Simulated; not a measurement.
Single-point calculation, with input and output: TiSi2

System: TiSi2 (Cmcm, 6 atoms in the cell).
Method: DFT PBE, scalar-relativistic, plane waves, PAW, PAW set soft_1, no spin polarisation.

The structure derives from a Materials Project entry. Figures and captions count atoms from 1; the log counts them from 0 in places.

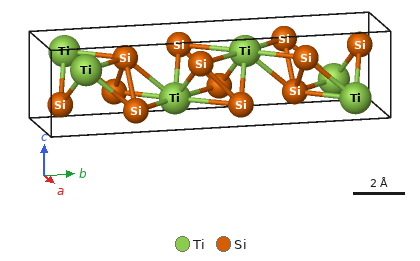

*The structure as given in the input (ball-and-stick view of the cell 2 times as large as that of the calculation, set on its symmetry axes, seen slightly off an axis).*

Near neighbours in the crystal (not all of them lie inside the picture): Ti has 10 Si at 2.54 to 2.84 Å; Si has 2 Si at 2.40 Å and 6 Ti at 2.54 to 2.84 Å; Si has 4 Si at 2.47 Å and 4 Ti at 2.68 Å.

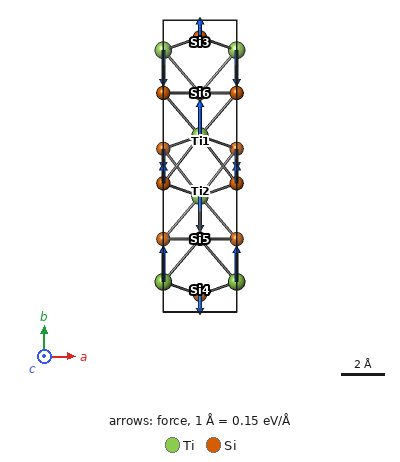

*Forces on the atoms as blue arrows (ball-and-stick view of the cell 2 times as large as that of the calculation, set on its symmetry axes, along the c axis; atoms are numbered from 1 in the order of the input).*

The largest act on Ti1, Ti2 (0.26 eV/Å); Si3, Si4 (0.15 eV/Å). The geometry is not a stationary point of this energy.

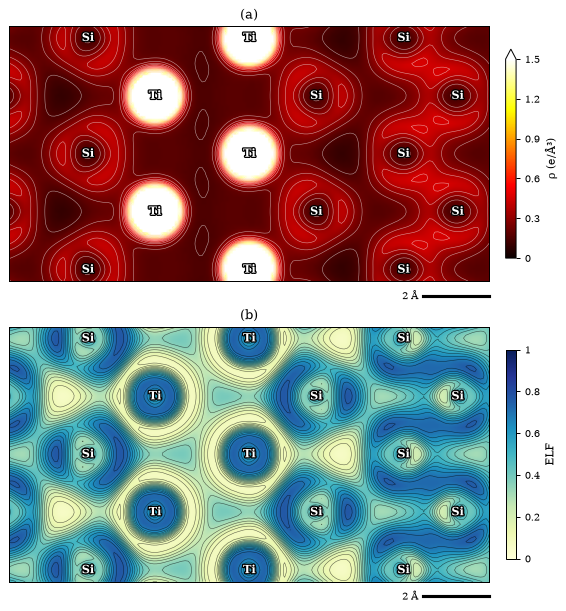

*(a) valence pseudo-density; (b) ELF on the (100) plane of the conventional cell.*

Ti–Si (2.68 Å): ρ is about 0.29 e/Å³ halfway; the ELF is about 0.40 at the midpoint. Away from the nuclei the density in this plane falls to 0.1 e/Å³ at its lowest. The strong features right at Ti lie inside the PAW spheres (semicore, d or f shells) and say nothing about bonding. The fields are those of the smooth PAW valence density.

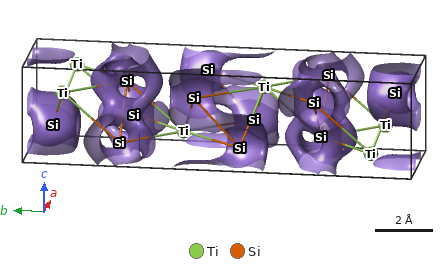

*Isosurface of the ELF at 0.65 (purple), seen at an oblique angle. Core shells and regions of very low density are left out. Sticks mark near contacts. The outline is the cell set on symmetry axes.*

The ELF exceeds this value in channels that run through the cell in one direction and sheets that run through the cell in two directions, counted in one cell of 12 atoms.  Values along the shortest contacts: Si–Si (2.40 Å): the ELF peaks at about 0.70 between the atoms, as expected for localised, shared-pair bonding. Ti–Si (2.54 Å): the ELF is about 0.40 at the midpoint.

The input that produced these results follows, with the program's output.

Input file
```yaml
crystal:
  lattice:
    - [1.738367549, -6.9176667763, 0.0]
    - [1.738367549, 6.9176667763, 0.0]
    - [0.0, 0.0, 3.5078112657]
  atoms:
    - { symbol: Ti, position: [0.8968075259, 0.1031924741, 0.75] }
    - { symbol: Ti, position: [0.1031924741, 0.8968075259, 0.25] }
    - { symbol: Si, position: [0.5591373592, 0.4408626408, 0.75] }
    - { symbol: Si, position: [0.4408626408, 0.5591373592, 0.25] }
    - { symbol: Si, position: [0.2498287182, 0.7501712818, 0.75] }
    - { symbol: Si, position: [0.7501712818, 0.2498287182, 0.25] }
basis:
  ecutwfc: 520.0
kpoints:
  mp_grid: { grid: [12, 12, 12] }
hamiltonian:
  xc: pbe
  pseudopotentials: { kind: paw, paw: { folder: soft_1 } }
scf:
  occupations: { method: gaussian, width: 0.15 }
output:
  forces: true
  stress: true
  eigenvalues: true
  write_density: true
  write_potential: true
  elf: true
  volumetric_format: npy
```

Launch command:
```bash
dft run input.yaml --threads 4 --pin off --max-ram 8192MiB --backend cpu --events-out ev --progress --plain --runs-dir out
```

What the program printed
```
basis.fft_grid_basis auto: the FFT boxes are laid along the combinations [[1, 1, 0], [0, 1, 0], [0, 0, 1]] of the cell's own vectors, 3.477, 7.133 and 3.508 Å long. The dense box has 27×54×27 points. Along the cell's own vectors, as sized, it would have 54×54×27, 2.00 times as many. Of the 8 symmetry operations that the crystal satisfies within crystal.symmetry.tolerance (time reversal apart; of a slab, those that keep its plane) the dense box along the cell's own vectors carries 8, and the one as laid loses 4 of those. basis.fft_grid_basis: typed keeps the cell's own vectors: state it where this run's energies or levels are differenced outside the engine with another run's, or held beside a run that keeps those vectors. Those combinations have planes normal to reciprocal vector 3, as the cell's own vectors have. Each planar average written beside output.write_density, output.write_potential has a row for each plane of the box: 27. The volumetric files lie along those combinations, not along the cell's own vectors: a cube or XSF file states them, and fields.json those of NumPy files.
Engine: dft, x86_64-unknown-linux-gnu
Pseudopotentials: kind: paw
Pseudopotential: Ti, paw, valence charge 12, recommended cutoff 420 eV (normal), [file]
Pseudopotential: Si, paw, valence charge 4, recommended cutoff 420 eV (normal), [file]
Functional definition: PBE
  parameter kappa = 0.804
  parameter beta = 0.06672455060314922
  exchange = pbe_x(kappa = kappa, mu = beta*pi^2/3)
  correlation = pbe_c(beta = beta)
Crystal: 6 atoms, lattice volume = 84.366 Å³
Basis set: ecut = 520 eV, 2319 PW (Γ), FFT grids on a1+a2, a2, a3, exchange–correlation on 54×108×54 points (8 copies of the dense FFT grid, shifted against one another)
Bands: 26, of which v1, the nominal top of the filled ones, is band 20 counted from 1 (19 counted from 0)
Symmetry: 8 space group operations
Space group: Cmcm (ITA 63), of the structure as read, at distance tolerance 4.4e-5 Å
k-points: 301 of 1728
Non-local potential: Ti, projectors of the file, l = 0: 3, l = 1: 2, l = 2: 3, l = 3: 1
Non-local potential: Si, projectors of the file, l = 0: 2, l = 1: 2, l = 2: 1
PAW form: soft (Blöchl's): semilocal exchange-correlation on the pseudo side does not see the compensation charge
PAW one-centre angular grid: Ti, 590 points (default); XC on 64 Gauss nodes
PAW one-centre angular grid: Si, 110 points (default); XC on 64 Gauss nodes
Initial density: superposition of atomic densities (chi_scale 0.1, normalization cell, long waves kept (reshape's long-wave potential 0.04 eV rms))
Initial wavefunctions: pseudopotential atomic-orbital guess
Functional: x = pbe(κ = 0.804, μ = 0.2195149727645171), c = pbe(β = 0.06672455060314922)
SCF iter   1: F=—  HF=-7546.476187 eV  |F-HF|=—  |Δ(HF+E_count)|=         —  Δρ=3.58e-2  dr2=2.63e0  ethr=3.10e-3  ⟨swp⟩=6.1  Hψ=36302  notcnv=0
preconditioner: auto → Kerker (q_TF=auto, 2.409 Å⁻¹)  [metal: Δε(μ)=0.005 eV  Ē_g=6.404 eV  σ=0.150 eV  W_gap=0.02  n_scr=18 (ndim 8)  ℏωp=19.8 eV  f_vac=0.000  D(μ)=1.57/eV (n_scr^D=6)]
SCF iter   2: F=—  HF=-7546.130970 eV  |F-HF|=—  |Δ(HF+E_count)|=   3.45e-1  Δρ=2.25e-2  dr2=1.05e0  ethr=3.10e-3  ⟨swp⟩=1.4  Hψ=10433  notcnv=0  defer=53
SCF iter   3: F=—  HF=-7545.900912 eV  |F-HF|=—  |Δ(HF+E_count)|=   2.30e-1  Δρ=2.67e-3  dr2=1.31e-2  ethr=2.62e-3  ⟨swp⟩=2.4  Hψ=12003  notcnv=0  defer=121
SCF iter   4: F=—  HF=-7545.898807 eV  |F-HF|=—  |Δ(HF+E_count)|=   2.11e-3  Δρ=1.07e-3  dr2=1.31e-3  ethr=3.27e-5  ⟨swp⟩=2.2  Hψ=12297  notcnv=0  defer=249
SCF iter   5: F=—  HF=-7545.898681 eV  |F-HF|=—  |Δ(HF+E_count)|=   1.26e-4  Δρ=2.59e-4  dr2=9.16e-5  ethr=3.28e-6  ⟨swp⟩=2.1  Hψ=9772  notcnv=0  defer=249
SCF iter   6: F=—  HF=-7545.898672 eV  |F-HF|=—  |Δ(HF+E_count)|=   8.53e-6  Δρ=4.81e-5  dr2=1.53e-6  ethr=2.29e-7  ⟨swp⟩=2.2  Hψ=10712  notcnv=0  defer=279
SCF iter   7: F=-7545.898672 eV  HF=-7545.898672 eV  |F-HF|=2.36e-8  |Δ(HF+E_count)|=   4.42e-7  Δρ=1.02e-5  dr2=5.18e-8  ethr=2.50e-10  ⟨swp⟩=13.3  Hψ=58253  notcnv=0
SCF 1 converged in 7 iterations: F = -7545.898672 eV  dr2 = 5.18e-8
  greatest PAW one-centre occupation: 0.999 electrons in one spin orbital (limit 2), on the Ti atom at site 1 (counted from 0), in its partial waves of l = 0
SCF converged after 7 iterations
Free energy (F): -7545.898672 eV
Harris-Foulkes:  -7545.898672 eV  (|F-HF|=2.36e-8)
Internal energy: -7545.881503 eV  (E = F + TS)
E sigma→0 (E₀):  -7545.890087 eV
Entropy (-TS):   -0.017169 eV (-2.862 meV/atom)
Fermi energy:    13.038830 eV
--- Per-component energies (eV) ---
  E_band       = -221.051527
  E_kinetic    = 737.980059
  E_local      = -2171.837707  (includes V_loc(G=0)·N_el)
  E_nonlocal   = 212.969275
  E_hartree    = 923.180147
  E_xc         = -465.643278
  E_vxc        = -492.202117  (∫ρ·V_xc dr)
  E_paw        = -4131.022086  (= ΣΔE_a)
  E_vpaw       = -354.322289  (= ΣTr[D̂ρ^β])
  E_aug_tail   = -0.000008  (compensation charges beyond the density's cutoff)
  E_ewald      = -2651.507905
  E_smearing   = -0.017169  (= −TS)
  E_closure    = 0.000000  (closes the sum)
  Σ components = -7545.898672   (vs F -7545.898672, Δ=0.00e0)
--- Forces (eV/Å), atoms counted from 1 ---
  atom   1  Ti     0.00000000     0.26022656     0.00000000
  atom   2  Ti     0.00000000    -0.26022656    -0.00000000
  atom   3  Si     0.00000000     0.14859166     0.00000000
  atom   4  Si     0.00000000    -0.14859166    -0.00000000
  atom   5  Si     0.00000000    -0.00029124    -0.00000000
  atom   6  Si     0.00000000     0.00029124     0.00000000
  max |Σ_I F_I| component: 0.00e0 eV/Å
--- Stress (GPa, compression-positive) ---
        6.871824       0.000000       0.000000
        0.000000      -2.287286       0.000000
        0.000000       0.000000       7.391273
  P = ⅓ Tr σ = 3.9919 GPa (39.919 kbar)
--- Band table (eV; the first three rows and the last of 301) ---
  k-point 0: bands = ["-43.7412", "-43.7332", "-20.1238", "-20.0555", "-20.0442", "-20.0429", "-20.0369", "-20.0150", "-0.1478", "1.9862", "4.3725", "9.8140", "10.0216", "10.2030", "10.2359", "10.6544", "10.7335", "10.8578", "11.1488", "13.5872", "13.8960", "13.9206", "13.9536", "14.2428", "14.5463", "15.0626"]
  k-point 1: bands = ["-43.7408", "-43.7331", "-20.1223", "-20.0549", "-20.0494", "-20.0439", "-20.0359", "-20.0201", "-0.0629", "2.0590", "4.4528", "8.8725", "9.6949", "10.2538", "10.2594", "10.7553", "10.8498", "11.1400", "11.2519", "13.3873", "13.6674", "13.8191", "14.1752", "14.5616", "14.8654", "15.1197"]
  k-point 2: bands = ["-43.7396", "-43.7326", "-20.1183", "-20.0638", "-20.0530", "-20.0432", "-20.0368", "-20.0334", "0.1904", "2.2767", "4.6798", "7.6254", "8.6979", "10.2417", "10.3967", "10.8362", "10.8687", "11.1062", "11.9588", "12.9906", "13.4008", "13.5362", "14.5228", "14.8714", "15.1549", "15.1606"]
  k-point 300: bands = ["-43.7327", "-43.7327", "-20.1196", "-20.1196", "-20.0567", "-20.0567", "-20.0428", "-20.0428", "3.0783", "3.0783", "3.8368", "3.8368", "9.2789", "9.2789", "9.5423", "9.5423", "11.0878", "11.0878", "12.3000", "12.3000", "13.4959", "13.4959", "14.8234", "14.8234", "15.4605", "15.4605"]
```

Summary

```csv
quantity,value
outcome,converged
space group (tolerance 0.01 Å),Cmcm (63)
electrons treated,40
free energy,−7545.8987 eV
Fermi energy,13.039 eV
gap on the k-point mesh,none (metallic)
pressure,3.99 GPa
largest force (length of the vector),0.260 eV/Å
hardware,"4 threads of AMD EPYC (Zen 3), 32 GiB of memory available, shared host"
wall time,12 s (CPU time 45 s)
peak memory,0.96 GiB
```
